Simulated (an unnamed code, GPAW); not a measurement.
# Energy-loss spectra of Sn2SO (model structure) at finite momentum

What would EELS show for Sn2SO (model structure) at finite q? The cell was made here by substitution or stacking, whether or not such a phase is known. It was built so: 1 of the 2 S atoms of the cell replaced by O in the Cmcm structure of SnS. The cell is first relaxed with the unnamed code.

Calculated with GPAW 26.7.0; DFT, PBE, plane-wave PAW (GPAW data sets), scalar-relativistic, RPA, finite momentum transfer.

## 1. Set-up

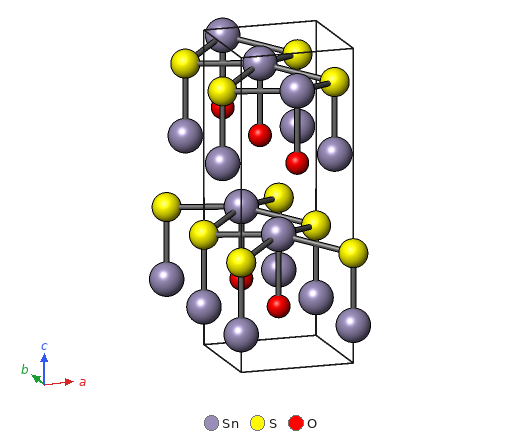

Start, viewed slightly off an axis; tin purple, sulfur yellow, oxygen red. 1×2×1 cells are drawn. This picture shows the conventional cell, with its axes. Some periodic images of atoms are drawn too.

Structure file:

```cif
data_structure
_symmetry_space_group_name_H-M 'Amm2'
_symmetry_Int_Tables_number 38
_cell_length_a 3.8766
_cell_length_b 3.8497
_cell_length_c 10.6543
_cell_angle_alpha 90.000
_cell_angle_beta 90.000
_cell_angle_gamma 90.000
_cell_volume 159.00
loop_
_atom_site_label
_atom_site_type_symbol
_atom_site_symmetry_multiplicity
_atom_site_Wyckoff_symbol
_atom_site_fract_x
_atom_site_fract_y
_atom_site_fract_z
_atom_site_occupancy
Sn1 Sn 2 b 0.50000 0.00000 0.88000 1
Sn2 Sn 2 a 0.00000 0.50000 0.62000 1
S1 S 2 a 0.00000 0.50000 0.84900 1
O1 O 2 b 0.50000 0.00000 0.65100 1
```

## 2. Relaxation

Spectra hang on bond lengths, so the cell is first brought to its minimum.

This step: DFT, PBE, plane-wave PAW, default files, scalar-relativistic, relaxation (unnamed code).

The input, input.yaml:

```yaml
crystal:
  lattice:
    - [1.924825, -5.32714344, 0.0]
    - [1.924825, 5.32714344, 0.0]
    - [0.0, 0.0, 3.87656414]
  atoms:
    - { symbol: Sn, position: [0.12, 0.88, 0.75] }
    - { symbol: Sn, position: [0.88, 0.12, 0.25] }
    - { symbol: S, position: [0.651, 0.349, 0.25] }
    - { symbol: O, position: [0.349, 0.651, 0.75] }
kpoints:
  mp_grid: { grid: [6, 6, 6] }
scf:
  occupations: { method: fermi_dirac, width: 0.05 }
hamiltonian:
  xc: pbe
output:
  forces: true
  stress: true
relax:
  f_tol: 0.02
  max_steps: 50
  cell: {}
```

On the command line:

```
> dft run input.yaml --threads 1 --pin off --max-ram 4096MiB --backend cpu --events-out ev --progress --plain --runs-dir out
```

Numbers of over 12 decimals in the logs are rounded to 6 here.

Log:

```text
Engine: dft, aarch64-unknown-linux-gnu
Pseudopotentials: kind: paw
Pseudopotential: Sn, paw, valence charge 14, recommended cutoff 420 eV (normal), Sn.paw
Pseudopotential: S, paw, valence charge 6, recommended cutoff 420 eV (normal), S.paw
Pseudopotential: O, paw, valence charge 6, recommended cutoff 420 eV (normal), O.paw
Functional definition: PBE
  parameter kappa = 0.804
[...]
cell:  # Å, volume = 86.1262 Å³
    - [1.949419, -5.646324, -2.044575310644568e-17]
    - [1.949419, 5.646324, 2.044575310644568e-17]
    - [0, 1.487838166935879e-17, 3.912322]
  atoms:
    - { symbol: Sn, position: [0.143908, 0.856092, 0.750000] }
    - { symbol: Sn, position: [0.877547, 0.122453, 0.25] }
    - { symbol: S, position: [0.648450, 0.351550, 0.25] }
    - { symbol: O, position: [0.330094, 0.669906, 0.750000] }
[key lines of the parts left out:]
SCF converged after 6 iterations
Free energy (F): -13517.817385 eV
Fermi energy:    8.799027 eV
P = ⅓ Tr σ = 0.0170 GPa (0.170 kbar)
```

Run time: 86 s. Hardware: 1 thread of Arm Neoverse V2, shared host; peak memory 0.38 GiB.

Relaxation path:

```tsv
step	energy less that of the first step (eV)	largest force component (eV/Å)	pressure (GPa)	volume (Å³)
1	0.0000	1.3004	1.49	79.50
2	-0.3728	0.5572	1.08	83.18
3	-0.0966	3.5878	3.34	86.35
4	-0.4082	0.2047	-1.14	86.69
5	-0.4152	0.0528	0.06	85.60
6	-0.4157	0.0058	-0.02	85.54
7	-0.4158	0.0031	0.00	85.51
8*	-0.4270	0.0058	0.17	85.51
9	-0.4267	0.0043	-0.01	86.01
10	-0.4267	0.0029	0.01	86.13
11*	-0.4275	0.0032	0.02	86.13
```

Relaxation steps marked * repeat the geometry before them on a plane-wave basis chosen anew for their cell, so energy and pressure can jump there. Relaxation step 3 was tried and not accepted.

Forces are held to the 4 operations that the run works with; a distortion that breaks them can't arise in this run.

```tsv
conventional cell, symmetrised	before	after	change
a (Å)	3.877	3.912	+0.9 %
b (Å)	3.850	3.899	+1.3 %
c (Å)	10.654	11.293	+6.0 %
volume (Å³/atom)	19.87	21.53	+8.3 %
```

The atoms that moved most (Å, as changes of fractional coordinates times the final cell):

```tsv
atom	dx	dy	dz	length
Sn1	0.000	-0.270	0.000	0.270
O4	0.000	0.213	0.000	0.213
S3	0.000	0.029	0.000	0.029
Sn2	0.000	0.028	0.000	0.028
```

The relaxed structure:

```xyz
4
Lattice="1.9494 -5.6463 0.0000 1.9494 5.6463 0.0000 0.0000 0.0000 3.9123" Properties=species:S:1:pos:R:3 pbc="T T T"
Sn    1.9494    4.0212    2.9342
Sn    1.9494   -4.2635    0.9781
S     1.9494   -1.6764    0.9781
O     1.9494    1.9187    2.9342
```

The relaxation ends with a largest force component of 0.0032 eV/Å and a pressure of 0.02 GPa.

## 3. Ground state

The self-consistent density comes first; it also tells whether there is a gap, which decides the occupations and the need for a Drude term.

This step: DFT, PBE, plane-wave PAW (GPAW data sets), scalar-relativistic, ground state (GPAW 26.7.0).

The input, gs.py:

```python
from ase import Atoms
from ase.dft.bandgap import bandgap
from gpaw import GPAW, PW, FermiDirac

atoms = Atoms(['Sn', 'Sn', 'S', 'O'],
              cell=[[1.94941907, -5.64632390, 0.00000000],
                    [1.94941907, 5.64632390, 0.00000000],
                    [0.00000000, 0.00000000, 3.91232150]],
              scaled_positions=[[0.14390811, 0.85609189, 0.75000000],
                                [0.87754745, 0.12245255, 0.25000000],
                                [0.64845033, 0.35154967, 0.25000000],
                                [0.33009411, 0.66990589, 0.75000000]],
              pbc=[True, True, True])
atoms.calc = GPAW(mode=PW(500), xc='PBE', kpts={'size': (6, 6, 6), 'gamma': True},
                  occupations=FermiDirac(0.05), maxiter=150, txt='gs.txt')
print('energy (eV)', atoms.get_potential_energy())
print('Fermi level (eV)', atoms.calc.get_fermi_level())
print('valence electrons', atoms.calc.get_number_of_electrons())
print('gap (eV)', bandgap(atoms.calc, output=None)[0])
print('direct gap (eV)', bandgap(atoms.calc, direct=True, output=None)[0])
atoms.calc.write('gs.gpw')
```

On the command line:

```
> OMP_NUM_THREADS=1 python gs.py
```

Log:

```text
__  _  _
 | _ |_)|_||  |
 |__||  | ||/\| - 26.7.0

Versions:
  Python: 3.12.14
  ASE:    3.29.0
  Numpy:  2.5.5
  Scipy:  1.18.1
  Libxc:  7.0.0

Input parameters:
  mode=PW(ecut=500.0),
  kpts=MonkhorstPack(size=(6, 6, 6), gamma=True),
  maxiter=150,
  occupations=Occupations(name='fermi-dirac', width=0.05, fixmagmom=False),
  xc=XC(name='PBE')

Diagonalizing LCAO Hamiltonian
Converting LCAO to pw mode

[...]
|         24 |        12.213 |     0.000 |
|         25 |        12.571 |     0.000 |

Gap: 0.144 eV
Transition (v -> c):
  (s=0, k=48, n=19, [0.50, 0.00, 0.00]) -> (s=0, k=63, n=20, [0.50, 0.33, 0.50])
Direct/indirect transitions are different
Direct gap: 0.636 eV
Transition at: (s=0, k=3, n=19, [0.00, 0.00, 0.50])

--- standard output ---
energy (eV) -19.353341
Fermi level (eV) 6.200910
valence electrons 40.0
gap (eV) 0.143932
direct gap (eV) 0.636154
[key lines of the parts left out:]
Converged in 10 steps
Free energy:     -19.354390
dipole moment: (0.000005, -4.119060, -1.319198)  # |e|*Ang
```

Read-outs, printed or worked out from the files:

| Quantity | Value |
| --- | --- |
| energy | -19.35 eV |
| Fermi energy | 6.201 eV |
| electrons | 40 |

The gap, 0.14 eV, is so small that the occupations stay smeared.

## 4. Bands for the response

At the fixed density, many empty bands are solved on the mesh of the response, since the spectrum sums over them.

This step: DFT, PBE, plane-wave PAW (GPAW data sets), scalar-relativistic, bands at fixed density (GPAW 26.7.0).

The input, nscf.py:

```python
from ase.dft.bandgap import bandgap
from gpaw import GPAW, FermiDirac

calc = GPAW('gs.gpw').fixed_density(kpts={'size': (10, 10, 8), 'gamma': True}, nbands=67, convergence={'bands': 61},
                                    occupations=FermiDirac(0.05), txt='nscf.txt')
print('gap (eV)', bandgap(calc, output=None)[0])
print('direct gap (eV)', bandgap(calc, direct=True, output=None)[0])
print('top band over the Fermi level (eV)', min(calc.get_eigenvalues(kpt=k)[60] for k in range(len(calc.get_ibz_k_points()))) - calc.get_fermi_level())
calc.write('full.gpw', mode='all')
```

On the command line:

```
> OMP_NUM_THREADS=1 python nscf.py
```

Log:

```text
Diagonalizing LCAO Hamiltonian
Converting LCAO to pw mode
convergence criteria:
- Maximum integral of absolute [eigenst]ate change: 4e-08 eV^2 / valence electron
maximum number of iterations: 150

SCF iterations
|iter     |      energy | eigst |  dens |
|iter:   1||             | +3.49 |       |
|iter:   2||             | +2.25 |       |
|iter:   3||             | +1.14 |       |
[...]
|iter:  14||             | -6.71 |       |
|iter:  15||             | -7.13 |       |
|iter:  16||             | -7.41c|       |
SCF steps: 16
  __  _  _
 | _ |_)|_||  |
 |__||  | ||/\| - 26.7.0

Versions:
  Python: 3.12.14
  ASE:    3.29.0
  Numpy:  2.5.5
  Scipy:  1.18.1
  Libxc:  7.0.0

Input parameters:
  mode=PW(ecut=500.0),
  convergence={'bands': 61},
  gpts=array([32, 32, 21]),
  kpts=MonkhorstPack(size=(10, 10, 8), gamma=True),
  maxiter=150,
  nbands=67,
  occupations=Occupations(name='fermi-dirac', width=0.05, fixmagmom=False),
  parallel={},
  xc=XC(name='PBE')

--- standard output ---
gap (eV) 0.055760
direct gap (eV) 0.540445
top band over the Fermi level (eV) 27.229484
```

## 5. Loss at finite momentum

At finite momentum transfer the loss function −Im 1/ε shows plasmons and single-particle transitions.

This step: DFT, PBE, plane-wave PAW (GPAW data sets), scalar-relativistic, RPA, finite momentum transfer (GPAW 26.7.0).

The input, eels.py:

```python
import numpy as np
from gpaw.response.df import DielectricFunction

df = DielectricFunction('full.gpw', frequencies={'type': 'nonlinear', 'domega0': 0.03, 'omega2': 8},
                        ecut=30,
                        eta=0.05,
                        nbands=61,
                        txt='df.txt')
for i, q_c in enumerate([[0.0000000000, 0.0000000000, 0.1250000000], [0.0000000000, 0.0000000000, 0.2500000000], [0.0000000000, 0.0000000000, 0.5000000000]]):
    df.get_eels_spectrum(xc='RPA', q_c=np.array(q_c), filename=f'eels_{i}.csv')
```

On the command line:

```
> OMP_NUM_THREADS=1 python eels.py
```

Log:

```text
Using integrator: PointIntegrator
NonLinearFrequencyDescriptor(from 0.000 to 53.065 eV, 473 points)
Nonperiodic BCs:  [False False False]
Using integrator: PointIntegrator
NonLinearFrequencyDescriptor(from 0.000 to 53.065 eV, 473 points)
Nonperiodic BCs:  [False False False]
Using integrator: PointIntegrator

Calculating chi0 body with:
    Ground state adapter containing:
    Number of spins: 1
    Number of kpoints: 800
    Number of irreducible kpoints: 227
    Number of completely occupied states: 19
    Number of partially occupied states: 21

    Linear response parametrization:
    q_c: [0.0, 0.0, 0.125]
    Number of frequency points: 473
    Planewave cutoff: 30.0
    Number of bands: 61
    Number of planewaves: 33
    Broadening (eta): 0.05

Integrating chi0 body.

Symmetries of q_c:
    Direct symmetries (Uq -> q): 2
    Indirect symmetries (TUq -> q): 0
In total 2 allowed symmetries.

440 groups of equivalent kpoints. 45.000000% reduction.

Integral kind: spectral function
```

Read-outs, printed or worked out from the files:

| Item | Value |
| --- | --- |
| centre of weight of the strongest loss peak in the window | 15.87 eV |

The momentum lies along (0.00, 0.00, 1.00); shown as far as the bands summed reach, 27 eV; sum at mesh points, not converged in k. The loss function −Im 1/ε(q,E) by energy loss; read off at these points:

```tsv
energy loss (eV)	q = 0.20 Å⁻¹	q = 0.40 Å⁻¹	q = 0.80 Å⁻¹
0.0	0	0	0
1.0	0.00987	0.00437	9.5e-4
2.0	0.0530	0.0211	0.0138
3.0	0.0558	0.0481	0.0529
4.0	0.110	0.0826	0.0759
5.0	0.122	0.110	0.116
6.0	0.165	0.158	0.130
7.0	0.244	0.187	0.176
8.0	0.323	0.331	0.277
9.0	0.422	0.407	0.242
10.0	0.523	0.590	0.396
11.0	0.685	0.649	0.621
12.0	0.671	0.618	0.501
12.8	1.00	0.745	0.790
13.0	0.885	0.749	0.663
14.0	1.38	1.05	0.737
15.0	2.00	1.51	0.630
15.7	2.51	1.90	0.771
16.0	2.07	1.99	0.919
16.2	2.23	2.17	0.938
16.5	2.36	1.99	1.08
17.0	1.75	1.73	1.01
18.0	1.25	1.51	1.31
19.0	1.01	1.21	1.47
19.4	0.869	1.03	1.61
20.0	0.729	0.850	1.35
21.0	0.562	0.631	1.01
22.0	0.500	0.545	0.845
23.0	0.549	0.591	0.818
24.0	0.570	0.619	0.842
25.0	0.656	0.703	0.872
25.8	0.833	0.869	1.01
26.0	0.816	0.843	0.979
27.0	0.685	0.701	0.789
```

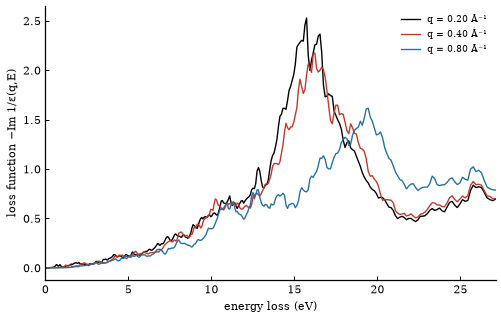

Loss function −Im 1/ε(q,E), plotted against energy loss.

The most distinct maxima of the loss function −Im 1/ε(q,E) (q = 0.20 Å⁻¹) lie at 15.7, 16.5 and 25.8 eV, the highest at 15.7 eV.

## 6. Loss with ALDA

The adiabatic LDA kernel adds short-range exchange and correlation to the response; in crystals it binds no excitons.

This step: DFT, PBE, plane-wave PAW (GPAW data sets), scalar-relativistic, linear-response TDDFT with the ALDA kernel, finite momentum transfer (GPAW 26.7.0).

The input, eels.py:

```python
import numpy as np
from gpaw.response.df import DielectricFunction

df = DielectricFunction('full.gpw', frequencies={'type': 'nonlinear', 'domega0': 0.03, 'omega2': 8},
                        ecut=30,
                        eta=0.05,
                        nbands=61,
                        txt='df.txt')
for i, q_c in enumerate([[0.0000000000, 0.0000000000, 0.2500000000], [0.0000000000, 0.0000000000, 0.5000000000]]):
    df.get_eels_spectrum(xc='ALDA', q_c=np.array(q_c), filename=f'eels_{i}.csv')
```

On the command line:

```
> OMP_NUM_THREADS=1 python eels.py
```

Log:

```text
Using integrator: PointIntegrator
NonLinearFrequencyDescriptor(from 0.000 to 53.065 eV, 473 points)
Nonperiodic BCs:  [False False False]
Using integrator: PointIntegrator
NonLinearFrequencyDescriptor(from 0.000 to 53.065 eV, 473 points)
Nonperiodic BCs:  [False False False]
Using integrator: PointIntegrator

Calculating chi0 body with:
    Ground state adapter containing:
    Number of spins: 1
    Number of kpoints: 800
    Number of irreducible kpoints: 227
    Number of completely occupied states: 19
    Number of partially occupied states: 21

    Linear response parametrization:
    q_c: [0.0, 0.0, 0.25]
    Number of frequency points: 473
    Planewave cutoff: 30.0
    Number of bands: 61
    Number of planewaves: 33
    Broadening (eta): 0.05

Integrating chi0 body.

Symmetries of q_c:
    Direct symmetries (Uq -> q): 2
    Indirect symmetries (TUq -> q): 0
In total 2 allowed symmetries.

440 groups of equivalent kpoints. 45.000000% reduction.

Integral kind: spectral function
```

This step gave:

```
centre of weight of the strongest loss peak in the window : 16.51 eV
```

The loss function −Im 1/ε(q,E) has structure finer than the step of the table below, so its rows give means over 2 eV, whole bins alone (the curve runs from 0 to 27.1 eV). Peaks (eV: height): q = 0.40 Å⁻¹ 16.1: 2.26, 25.8: 0.920; q = 0.80 Å⁻¹ 12.8: 0.871, 19.3: 1.72.

The momentum lies along (0.00, 0.00, 1.00); shown as far as the bands summed reach, 27 eV; sum at mesh points, not converged in k. The loss function −Im 1/ε(q,E) by energy loss; means over each step:

```tsv
energy loss (eV)	q = 0.40 Å⁻¹	q = 0.80 Å⁻¹
2	0.0296	0.0191
4	0.0879	0.0815
6	0.153	0.152
8	0.301	0.239
10	0.518	0.469
12	0.628	0.690
14	1.15	0.719
16	1.98	1.01
18	1.54	1.38
20	0.963	1.41
22	0.595	0.877
24	0.690	0.860
26	0.794	0.860
```

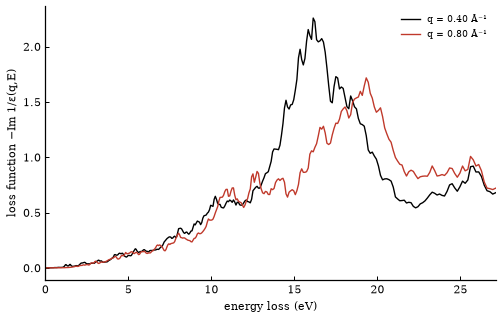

Loss function −Im 1/ε(q,E), plotted against energy loss.

## 7. Outcome

| Quantity | Value |
| --- | --- |
| centre of weight of the strongest loss peak in the window (loss at finite momentum, q = 0.20 per Å) | 15.9 eV |
| centre of weight of the strongest loss peak in the window (loss with ALDA, q = 0.40 per Å) | 16.5 eV |

What this shows: At q = 0.20 Å⁻¹ the loss function has distinct maxima near 12.8 eV, 15.7 eV, 16.5 eV and 25.8 eV. Heights and fine structure depend on the k-mesh and the broadening typed. The window ends at 27 eV, and stronger loss can lie above it. 

[Machine, clock and banner lines and Python warnings are left out of the logs.]

[Logs are printed without paths, hosts, clocks, repeated set-up lines and the standing remarks that a program may print on its own settings, such as how far it seeks lower states.]

[Hosts, paths, dates, database ids (printed as entryN), source tags and the programs' standing remarks are cut or masked in the printed files.]
